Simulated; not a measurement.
## Cr_B in BP (F-43m): charge-transition levels and formation energies

Wanted: the transition levels of a substitutional impurity in BP (F-43m), from a cell of 54 host atoms with 1 B taken out and 1 Cr put in.

Method: place-levels on r2SCAN runs: charge-transition levels and formation energies with image-charge correction and potential alignment at the atomic sites; PAW set soft_1.

In doubt: warnings of the run leave room for a lower electronic state (in some of the runs), so energies may not be the lowest and differences between runs may mislead.

## 1. The starting structure

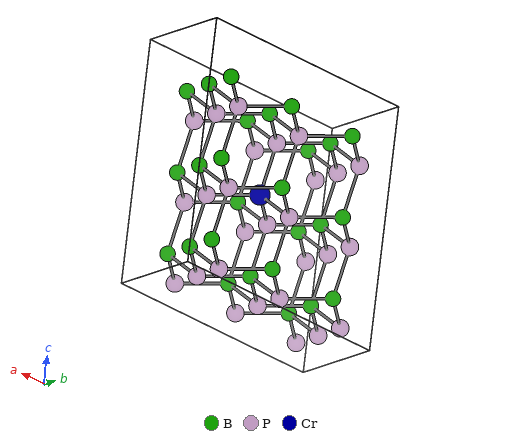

The cell as given, from a free direction (boron green, phosphorus pink, chromium blue).

The cell holds 54 atoms: 26 B, 27 P and 1 Cr. Its edges and angles: a = 9.623 Å, b = 9.623 Å, c = 9.623 Å, α = 60.0°, β = 60.0°, γ = 60.0°. It derives from BP (space group F-43m). Nearest the centre at fractional (0.667, 0.333, 0.667): Cr47 at 0.00 Å, P22 at 1.96 Å, P40 at 1.96 Å, P24 at 1.96 Å, P28 at 1.96 Å, B41 at 3.21 Å, B35 at 3.21 Å, B29 at 3.21 Å.

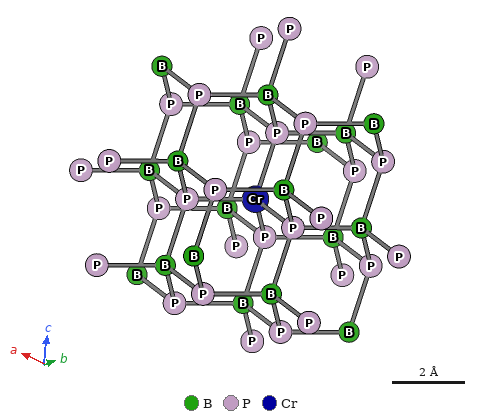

The atoms within 5 Å of the centre.

Screening for the image-charge correction: ε∞ = 9.31, ε0 = 9.42, computed on the host (DFPT, PBEsol, on the r2SCAN cell), and a cell off the functional's own equilibrium shifts the ionic part.

The cell's shortest repeat is 9.6 Å.

## 2. What was run first

Levels follow from differences of total energies between charge states, each relaxed by itself.

Random displacements of about 0.05 Å break the site symmetry at the start, so that the relaxation can reach a distorted minimum if there is one. Forces are taken on a 2×2×2 shifted mesh. The cell holds 1 electron more than the neutral one, with a uniform background that keeps it neutral on the whole.

The sampling was tested on the host first: at the k-points planned (1x1x1 shifted 0.25 0.25 0.25) its energy lies 0.152 eV an atom from the dense-mesh value, so the final energies take a denser sampling.

One state's input; the others differ in charge, spin, start and seed, and in occupations where the table says so.

File qm1.relax/input.yaml:

```yaml
crystal:
  lattice:
    - [0.0, 6.80455623, 6.80455623]
    - [6.80455623, 0.0, 6.80455623]
    - [6.80455623, 6.80455623, 0.0]
  atoms:
    - { symbol: B, position: [0.0, 0.0, 0.0] }
    - { symbol: P, position: [0.25, 0.25, 0.25] }
[... 2 atom lines left out ...]
    - { symbol: B, position: [0.0, 0.0, 0.66666667] }
    - { symbol: P, position: [0.25, 0.25, 0.91666667] }
[... 2 atom lines left out ...]
    - { symbol: B, position: [0.0, 0.33333333, 0.33333333] }
    - { symbol: P, position: [0.25, 0.58333333, 0.58333333] }
    - { symbol: B, position: [0.0, 0.33333333, 0.66666667] }
[... 10 atom lines left out ...]
    - { symbol: P, position: [0.58333333, 0.25, 0.58333333] }
[... 1 atom line left out ...]
    - { symbol: P, position: [0.58333333, 0.25, 0.91666667] }
    - { symbol: B, position: [0.33333333, 0.33333333, 0.0] }
    - { symbol: P, position: [0.58333333, 0.58333333, 0.25] }
[... 1 atom line left out ...]
    - { symbol: P, position: [0.58333333, 0.58333333, 0.58333333] }
    - { symbol: B, position: [0.33333333, 0.33333333, 0.66666667] }
[... 5 atom lines left out ...]
    - { symbol: B, position: [0.33333333, 0.66666667, 0.66666667] }
[... 1 atom line left out ...]
    - { symbol: B, position: [0.66666667, 0.0, 0.0] }
[... 2 atom lines left out ...]
    - { symbol: P, position: [0.91666667, 0.25, 0.58333333] }
    - { symbol: B, position: [0.66666667, 0.0, 0.66666667] }
[... 1 atom line left out ...]
    - { symbol: B, position: [0.66666667, 0.33333333, 0.0] }
[... 1 atom line left out ...]
    - { symbol: B, position: [0.66666667, 0.33333333, 0.33333333] }
[... 1 atom line left out ...]
    - { symbol: Cr, position: [0.66666667, 0.33333333, 0.66666667] }
[... 3 atom lines left out ...]
    - { symbol: B, position: [0.66666667, 0.66666667, 0.33333333] }
[... 1 atom line left out ...]
    - { symbol: B, position: [0.66666667, 0.66666667, 0.66666667] }
    - { symbol: P, position: [0.91666667, 0.91666667, 0.91666667] }
  host:
    repeats: [3, 3, 3]
    atoms:
      - { symbol: B, position: [0.0, 0.0, 0.0] }
      - { symbol: P, position: [0.75, 0.75, 0.75] }
total_charge: -1
basis:
  ecutwfc: 500
  xc_grid: 2
hamiltonian:
  xc: r2scan
  pseudopotentials: { kind: paw, paw: { folder: soft_1 } }
kpoints:
  mp_grid: { grid: [2, 2, 2], shift: [0.5, 0.5, 0.5] }
scf:
  occupations: { method: fixed }
  max_iter: 100
output:
  forces: true
  charged_corrections:
    epsilon: 9.31
    static_epsilon: 9.42
    defect_position: [0.666667, 0.333333, 0.666667]
relax:
  f_tol: 0.02
  max_steps: 80
  random_displacement: { amplitude: 0.05, seed: 4176 }
checkpoint:
  write: "../qm1.relax.run"
  compress: false
  write_wavefunctions: true
  write_every: 100000
```

Started as:

```console
$ dft run input.yaml --threads 4 --pin off --max-ram 7536MiB --backend cpu --events-out ev --progress --plain --runs-dir out
```

The run of this state that the levels use, under r2SCAN:

File qm1.point/input.yaml:

```yaml
crystal:
  checkpoint: "../qm1.relax.run"
  host: checkpoint
total_charge: -1
basis:
  ecutwfc: 500
  xc_grid: 2
hamiltonian:
  xc: r2scan
  pseudopotentials: { kind: paw, paw: { folder: soft_1 } }
kpoints:
  mp_grid: { grid: [2, 2, 2], shift: [0.5, 0.5, 0.5] }
scf:
  occupations: { method: fixed }
  max_iter: 100
output:
  forces: true
  eigenvalues: true
  charged_corrections:
    epsilon: 9.31
    static_epsilon: 9.42
    defect_position: [0.666667, 0.333333, 0.666667]
  eigenstates: { localisation: true }
  populations: true
  band_densities: [{ bands: [v1, v1] }, { bands: [c1, c1] }]
  write_density: true
  write_potential: true
  volumetric_format: npy
checkpoint:
  read: "../qm1.relax.run"
  write: "../qm1.point.run"
  compress: false
  write_wavefunctions: false
  write_every: 100000
```

Relaxations under r2SCAN at a 2×2×2 shifted mesh; times on 4 threads of Intel Xeon Platinum 8375C at 2.90GHz (Ice Lake), shared host:

```csv
charge,moment (μB),occupations,outcome,steps,largest displacement against the far atoms (Å),time
−1,0,fixed,converged,4,0.16,2.6 min
−1,4,fixed,converged,10,0.35,11 min
−1,2,fixed,converged,5,0.19,7.6 min
0,1,fixed,converged,6,0.19,8.6 min
0,3,fixed,converged,5,0.23,5.1 min
+1,0,fixed,converged,5,0.22,4.5 min
+1,2,fixed,converged,6,0.23,5.9 min
```

Single points under r2SCAN at a 2×2×2 shifted mesh; times on 4 threads of Intel Xeon Platinum 8375C at 2.90GHz (Ice Lake), shared host:

```csv
charge,moment (μB),occupations,outcome,time
−1,0,fixed,converged,33 s
−1,4,fixed,converged,68 s
−1,2,fixed,converged,57 s
0,1,fixed,converged,42 s
0,3,fixed,converged,40 s
+1,0,fixed,converged,19 s
+1,2,fixed,converged,38 s
```

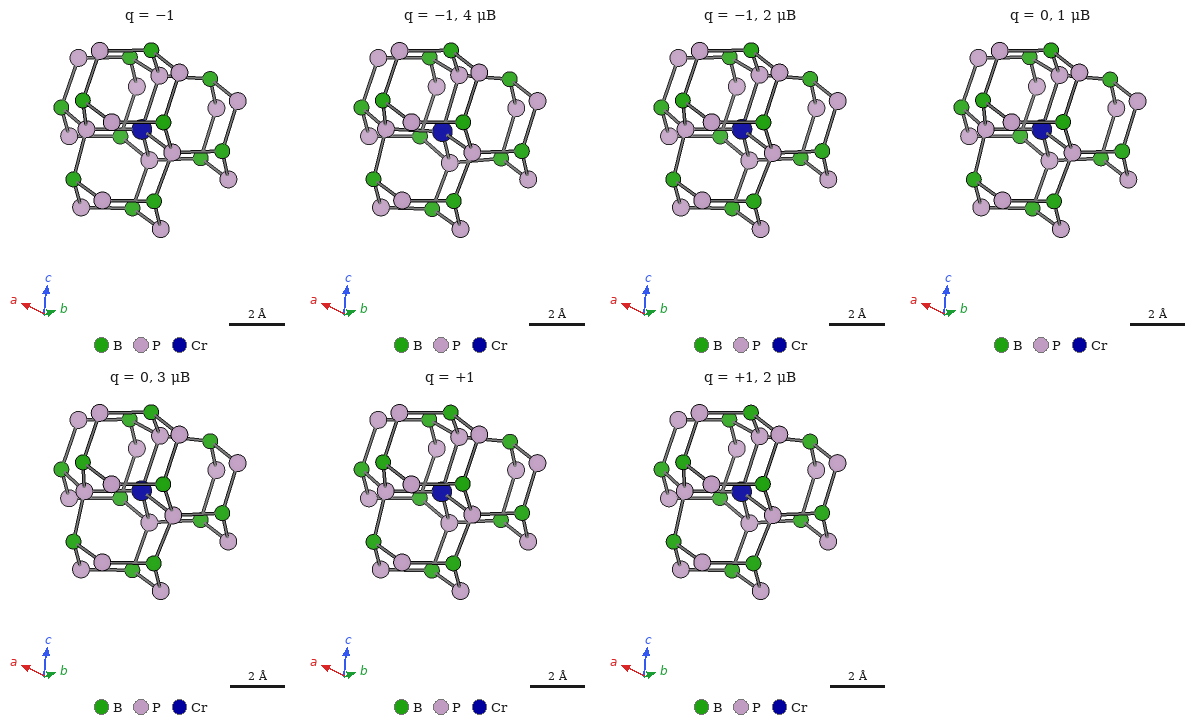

The structures near the centre after relaxation with r2SCAN, by charge.

Distances (Å) from Cr47 to the nearest atoms after relaxation with r2SCAN:

```csv
charge,moment (μB),1.,2.,3.,4.,5.,6.
−1,0,P 2.11,P 2.12,P 2.12,P 2.12,B 3.23,B 3.23
−1,4,P 2.17,P 2.19,P 2.19,P 2.19,B 3.15,B 3.15
−1,2,P 2.15,P 2.15,P 2.15,P 2.15,B 3.23,B 3.23
0,1,P 2.14,P 2.15,P 2.15,P 2.15,B 3.22,B 3.23
0,3,P 2.18,P 2.18,P 2.18,P 2.19,B 3.21,B 3.21
+1,0,P 2.15,P 2.16,P 2.16,P 2.16,B 3.21,B 3.22
+1,2,P 2.18,P 2.18,P 2.18,P 2.18,B 3.23,B 3.23
```

## 3. Levels against the band edges, r2SCAN

A charged cell interacts with its images and the background, and its potential has another zero than the host's. place-levels removes the first by a point-charge model, screened by the static dielectric constant since the ions have relaxed around the charge, and the second by comparing potentials at atoms far from the defect.

The host is a run of the defect-free crystal in the same cutoffs, grids and k-points, so that basis and sampling errors cancel in part in the differences. The host is run in a cell of 2 atoms on a matching mesh. Its band edges are searched through the zone by a band path, so the gap is smaller than, or equal to, that on the mesh. Chemical potentials are energies per atom of B (alpha-rhombohedral (B12)) and Cr (bcc, antiferromagnetic), run with the same functional and cutoff.

File levels.point.yaml:

```yaml
host:
  run: host.point.run
states: [qm1.point.run, qm1_M4.point.run, qm1_M2.point.run, q0_M1.point.run, q0_M3.point.run, qp1.point.run, qp1_M2.point.run]
geometry_from:
  qm1.point.run: qm1.relax.run
  qm1_M4.point.run: qm1_M4.relax.run
  qm1_M2.point.run: qm1_M2.relax.run
  q0_M1.point.run: q0_M1.relax.run
  q0_M3.point.run: q0_M3.relax.run
  qp1.point.run: qp1.relax.run
  qp1_M2.point.run: qp1_M2.relax.run
  host.point.run: host.relax.run
chemical_potentials:
  B:
    energy: -156.554104
    dataset: <sha256 of the dataset>
  Cr:
    energy: -3382.701291
    dataset: "<sha256 of the dataset>"
epsilon: 9.31
static_epsilon: 9.42
vertical:
  - { from: qm1.point.run, to: qm1.point_neutral.run }
  - { from: qm1_M4.point.run, to: qm1_M4.point_neutral.run }
  - { from: qm1_M2.point.run, to: qm1_M2.point_neutral.run }
  - { from: qp1.point.run, to: qp1.point_neutral.run }
  - { from: qp1_M2.point.run, to: qp1_M2.point_neutral.run }
```

Started as:

```console
$ dft place-levels levels.point.yaml -- --threads 4 --pin off --max-ram 7536MiB
```

Numbers of over 12 decimals in the logs are rounded to 6 here.

The log of the run:

```text
[... repeated set-up lines and file paths are left out, and long positions are rounded to six places ...]
(+1/0) 0.656 eV above the valence edge, 0.751 eV under the conduction edge
(0/-1) 1.479 eV above the valence edge, in the conduction band
formation energy of charge +1: +3.271 eV with the Fermi level at the valence edge
formation energy of charge 0: +3.927 eV with the Fermi level at the valence edge
formation energy of charge -1: +5.407 eV with the Fermi level at the valence edge
vertical -1 to 0: no energy, since no alignment is typed
  the change from vertical[0].from (qm1.point.run) to vertical[0].to (qm1.point_neutral.run): by its potential at epsilon 9.31 it stands at 0.643 0.308 0.643, with an rms radius of about 1.8 Å (1.0 1.0 1.0 Å across the planes of the cell's vectors); [...]
vertical -1 to 0: no energy, since no alignment is typed
  the change from vertical[1].from (qm1_M4.point.run) to vertical[1].to (qm1_M4.point_neutral.run): by its potential at epsilon 9.31 it stands at 0.614 0.260 0.613, with an rms radius of about 2.6 Å (1.4 1.6 1.4 Å across the planes of the cell's vectors); [...]
vertical -1 to 0: no energy, since no alignment is typed
  the change from vertical[2].from (qm1_M2.point.run) to vertical[2].to (qm1_M2.point_neutral.run): by its spins about the atoms it stands at 0.659 0.326 0.658, with an rms radius of about 1.4 Å (0.8 0.8 0.8 Å across the planes of the cell's vectors); [...]
vertical +1 to 0: no energy, since no alignment is typed
  the change from vertical[3].from (qp1.point.run) to vertical[3].to (qp1.point_neutral.run): by its potential at epsilon 9.31 it stands at 0.629 0.296 0.632, with an rms radius of about 2.2 Å (1.3 1.3 1.2 Å across the planes of the cell's vectors); [...]
vertical +1 to 0: no energy, since no alignment is typed
  the change from vertical[4].from (qp1_M2.point.run) to vertical[4].to (qp1_M2.point_neutral.run): by its potential at epsilon 9.31 it stands at 0.641 0.306 0.639, with an rms radius of about 1.8 Å (1.0 1.1 1.1 Å across the planes of the cell's vectors); [...]
  edges by r2scan, gap 1.407 eV; the host is sampled to repeats of 19.25 Å
  the defect's cells are sampled to repeats of 19.25 Å, like sampling
  charge +1: -27982.6962 eV with its correction of +0.448 eV, at epsilon 9.42, aligned at sites: +0.1905 eV, mean over 19 atomic sites at or beyond 4.81 Å from the defect at [0.6667, 0.3333, 0.6667], with +0.000000 for the charge's moments and without [...]
  charge 0: +0.000 eV for its dipole among its images, +0.000 omitted
  charge -1: -27962.1017 eV with its correction of +0.020 eV, at epsilon 9.42, aligned at sites: +0.2375 eV, mean over 19 atomic sites at or beyond 4.81 Å from the defect at [0.6667, 0.3333, 0.6667], with +0.000000 for the charge's moments and without [...]
  charge +1: states[5] (qp1.point.run) stands 1.213 eV higher, with a moment of 0.00 μB against 2.00
  charge 0: states[3] (q0_M1.point.run) stands 0.147 eV higher, with a moment of 1.00 μB against 3.00
  charge -1: states[1] (qm1_M4.point.run) stands 0.151 eV higher, with a moment of 4.00 μB against 0.00
  charge -1: states[2] (qm1_M2.point.run) stands 0.220 eV higher, with a moment of 2.00 μB against 0.00
  of states[6] (qp1_M2.point.run): a level lies in a band, but no band-filling correction could be formed, because of charge -1: the change also turns a spin, or the two runs' moments point opposite ways; [...]
  of states[4] (q0_M3.point.run): a level lies in a band, but no band-filling correction could be formed, because of charge -1: the change also turns a spin, or the two runs' moments point opposite ways; stability_check_not_made
  of states[0] (qm1.point.run): a level lies in a band, but no band-filling correction could be formed, because of charge -1: the change also turns a spin, or the two runs' moments point opposite ways; [...]
  of states[5] (qp1.point.run): its alignment with the host at atomic sites is doubtful: the mean over the far sites moves by -0.1018 eV from their farther parts to their nearer, more than 0.05 eV. [...]
  of states[3] (q0_M1.point.run): stability_check_not_made
  of states[1] (qm1_M4.point.run): it parts from the run at its places by a charge that spreads by about 1.6 Å along one vector (1.4 Å or more is wide), by its potential at epsilon 9.31, taken for that of held ions (one typed too small widens it), where the [...]
  of states[2] (qm1_M2.point.run): its alignment with the host at atomic sites is doubtful: the mean over the far sites moves by +0.0932 eV from their farther parts to their nearer, more than 0.05 eV. [...]
  of vertical[0].to (qm1.point_neutral.run): stability_check_not_made
  of vertical[1].from (qm1_M4.point.run): its moments are held at its close (magnetization.spin_locking), by a field of 0.073 eV a Bohr magneton, and its energy and levels are of the state that this holds: a run that lets them go can end lower; [...]
  of vertical[1].to (qm1_M4.point_neutral.run): stability_check_not_made
  of vertical[2].from (qm1_M2.point.run): its moments are held at its close (magnetization.spin_locking), by a field of 0.062 eV a Bohr magneton, and its energy and levels are of the state that this holds: a run that lets them go can end lower; [...]
  of vertical[2].to (qm1_M2.point_neutral.run): minimisation_begun; stability_check_not_made
  of vertical[3].from (qp1.point.run): band_overlap_at_count; of the run under geometry_from: band_overlap_at_count
  of vertical[3].to (qp1.point_neutral.run): stability_check_not_made
  of vertical[4].from (qp1_M2.point.run): stability_check_not_made
  of vertical[4].to (qp1_M2.point_neutral.run): stability_check_not_made
```

Run time: 0.87 s. Hardware: 4 threads of Intel Xeon Platinum 8375C at 2.90GHz (Ice Lake), shared host.

Levels between the charges placed, in eV above the valence top:

```csv
,gap (eV),(+1/0),(0/−1)
r2SCAN,1.41,0.66,1.48
```

Corrections by state:

```csv
charge,moment (μB),image terms and alignment (eV),band filling (eV),ε used,"over the lowest of its charge, as the program ranks them, band filling apart (eV)"
+1,2.0,0.448,-,9.42,0.000
0,3.0,0.000,-,-,0.000
−1,0.0,0.020,-,9.42,0.000
+1,0.0,0.431,-,9.42,1.213
0,1.0,0.000,-,-,0.147
−1,4.0,-0.027,-,9.42,0.151
−1,2.0,-0.016,-,9.42,0.220
```

The charged structures listed were also run neutral, and place-levels reads from each pair, by the potential or the spins, how wide the charge is by which they differ; that can be the carrier of either run.

```csv
charge,rms radius (Å),spread where it is widest against the cell (Å),wide from (Å),reading
+1,1.8,1.06,1.36,narrow
−1,1.8,1.04,1.36,narrow
```

The neutral runs of these pairs need not share the spin of the lowest neutral state, and very wide values only mean spread over the cell.

From the program's caveats on the states, each cut to its opening words:

- charge +1 (2 μB), 0 (3 μB), −1: a level lies in a band, but no band-filling correction could be formed, because of charge -1: the change also turns a spin, or the two runs' moments point [...]
- charge +1 (2 μB): its alignment with the host at atomic sites is doubtful: the mean over the far sites moves by -0.0831 eV from their farther parts to their nearer, more than [...]
- charge +1 (2 μB), 0 (3 μB), 0 (1 μB), −1 (4 μB), −1 (2 μB): flagged: stability check not made
- charge −1: its alignment with the host at atomic sites is doubtful: the mean over the far sites moves by +0.1055 eV from their farther parts to their nearer, more than [...]
- charge +1: its alignment with the host at atomic sites is doubtful: the mean over the far sites moves by -0.1018 eV from their farther parts to their nearer, more than [...]
- charge +1, −1 (4 μB): filled levels lie above empty ones at the fixed electron count
- charge −1 (4 μB): it parts from the run at its places by a charge that spreads by about 1.6 Å along one vector (1.4 Å or more is wide), by its potential at epsilon 9.31, taken [...]
- charge −1 (4 μB): its alignment with the host at atomic sites is doubtful: the mean over the far sites moves by +0.1202 eV from their farther parts to their nearer, more than [...]
- charge −1 (4 μB): its moments are held at its close (magnetization.spin_locking), by a field of 0.073 eV a Bohr magneton, and its energy and levels are of the state that this [...]
- charge −1 (2 μB): its alignment with the host at atomic sites is doubtful: the mean over the far sites moves by +0.0932 eV from their farther parts to their nearer, more than [...]
- charge −1 (2 μB): its moments are held at its close (magnetization.spin_locking), by a field of 0.062 eV a Bohr magneton, and its energy and levels are of the state that this [...]

The host's formation energy from the elements is -0.484 eV per atom; it sets how far the chemical potentials can move.

Limit set by the element alone; other compounds of these elements are not counted. Chemical potentials from the elements' reference states: B 0.00 eV, P -0.97 eV, Cr 0.00 eV. Formation energy by charge state (B-rich; gap 1.41 eV):

```csv
charge,at valence top (eV),at conduction bottom (eV),correction included (eV)
+1,3.27,4.68,0.45
0,3.93,3.93,0.00
−1,5.41,4.00,0.02
```

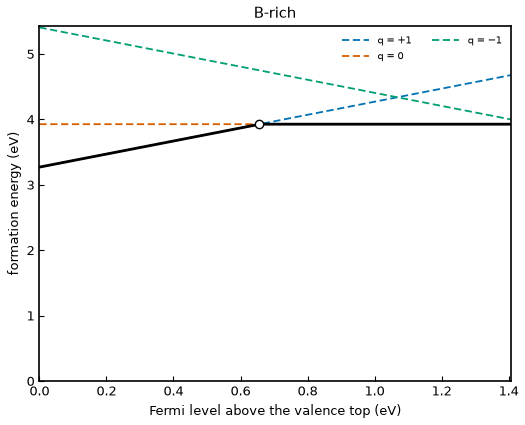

Formation energy against Fermi level; the thick line follows the lowest charge state and circles mark the transition levels.

Limit set by the element alone; other compounds of these elements are not counted. Chemical potentials from the elements' reference states: P 0.00 eV, B -0.97 eV, Cr 0.00 eV. Formation energies (P-rich), with the Fermi level at the valence top and at the conduction bottom (gap 1.41 eV):

```csv
charge,at valence top (eV),at conduction bottom (eV),correction included (eV)
+1,2.30,3.71,0.45
0,2.96,2.96,0.00
−1,4.44,3.03,0.02
```

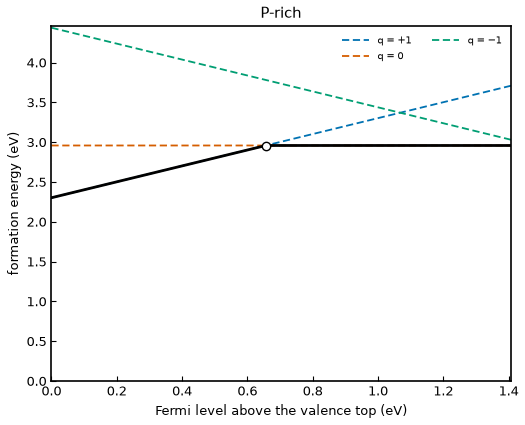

Formation energy against Fermi level; the thick line follows the lowest charge state and circles mark the transition levels.

The charge transition levels (eV, zero at the valence-band top of the host):

```csv
,conduction bottom,valence top
Cr_B,1.41,0.00
```

```csv
,level,energy (eV)
Cr_B,(+1/0),0.66
Cr_B,(0/−1),1.48
```

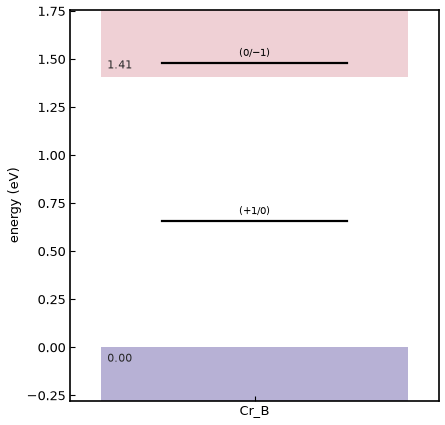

Charge transition levels. Shaded: valence and conduction bands.

## 4. Results

| Quantity | Value |
| --- | --- |
| gap of the host | 1.41 eV (r2SCAN) |
| level (plus 1/0) | 0.66 eV above the valence top |
| level (0/minus 1) | 1.48 eV above the valence top, past the conduction bottom |
| lowest of the charges placed, just above the valence top (0.02 eV) | +1 |
| lowest of the charges placed, just below the conduction bottom (0.02 eV) | 0 |
| lowest formation energy at mid-gap of the charges run, B-rich | 3.93 eV |
| lowest formation energy at mid-gap of the charges run, P-rich | 2.96 eV |

Of the charges placed (−1, 0 and +1), the lowest changes at 0.66 eV (+1/0) above the valence top, in a gap of 1.41 eV. (0/−1) lies 0.07 eV from a band edge, less than the doubt on such levels. Charges above +1 were not placed, so these runs say nothing of levels that involve them. States placed: +1 at 2 μB and 0 μB; 0 at 3 μB and 1 μB; −1 at 0 μB, 4 μB and 2 μB. Other spin states or structures, where not listed, weren't placed. Cr is taken at its element; compounds, which aren't counted here, bound the chemical potentials and would shift these formation energies. The program doubts the alignment of potentials for at least one state, a sign that the cell is small. Keep in mind: r2SCAN makes the gap too small and tends to spread out bound carriers.

[Logs are printed without paths, hosts, clocks, repeated set-up lines and the standing remarks that a program may print on its own settings, such as how far it seeks lower states.]

[Hosts, paths, dates, database ids (printed as entryN), source tags and the programs' standing remarks are cut or masked in the printed files.]

[Where a table of states has a column of steps, it counts the stored structures, which are thinned; the runs took as many ionic steps or more.]

[A defect's name tells the site on which it was built; relaxed atoms can leave that site.]

[For some hosts the program warned that the k-mesh of the response run may be too coarse for force constants and the static dielectric constant; such warnings are not shown here.]
